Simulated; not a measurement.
CdF₂ (3 atoms in the cell), run with an electronic-structure code.

```
crystal:
  lattice:
    - [0.0, 2.6940984906, 2.6940984906]
    - [2.6940984906, 0.0, 2.6940984906]
    - [2.6940984906, 2.6940984906, 0.0]
  atoms:
    - { symbol: Cd, position: [0.0, 0.0, 0.0] }
    - { symbol: F, position: [0.25, 0.25, 0.25] }
    - { symbol: F, position: [0.75, 0.75, 0.75] }
basis:
  ecutwfc: 500
  ecutrho_ratio: 4
kpoints:
  mp_grid: { grid: [8, 8, 8] }
hamiltonian:
  xc: r2scan
  hubbard: { sites: [{ species: Cd, l: p, u_eff: -5.0 }] }
scf:
  occupations: { method: gaussian, width: 0.05 }
  max_iter: 75
output:
  forces: true
  stress: true
```

Launched with:
```bash
dft run input.yaml --threads 4 --pin off --max-ram 7168MiB --backend cpu --events-out ev --progress --plain --runs-dir out
```

> How does the iteration go?

Converged, in 8 iterations. The residual falls at every step. The input holds a fault (an enormous or negative U). The SCF closed all the same, which doesn't make the results meaningful for the real system.

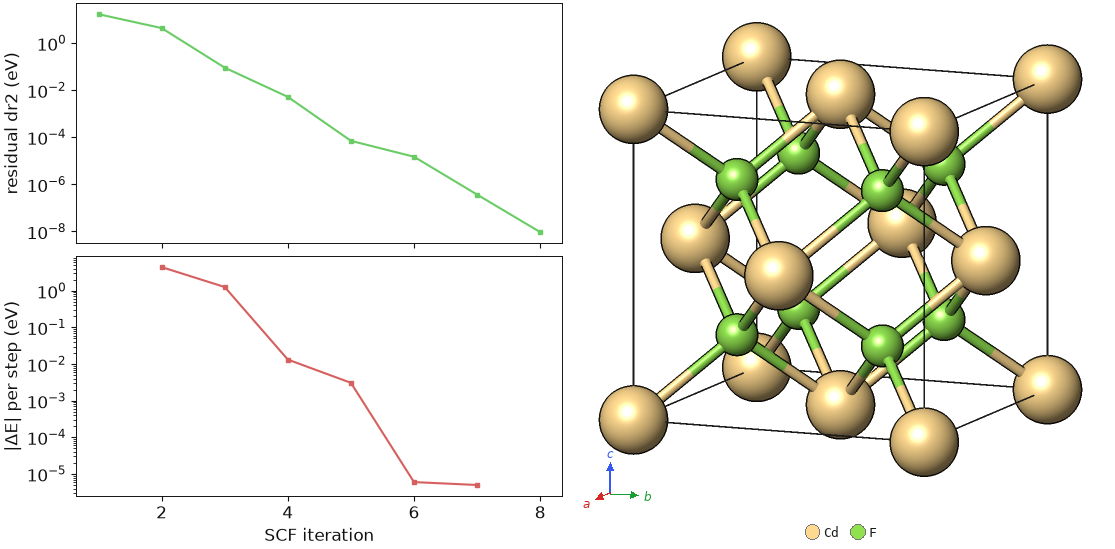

Beside the plot: the structure in its conventional cell.

SCF iterations of a calculation: density residual dr2, step-to-step change of the Harris–Foulkes energy. Energy differences below 3 × 10⁻⁶ eV aren't drawn.

The run behind this (3 atoms in its input) needed 0.93 s of wall time on 4 threads of Intel Xeon 6975P-C (Granite Rapids), with a peak memory of 0.5 GiB. The host was shared, and the program was a development build.
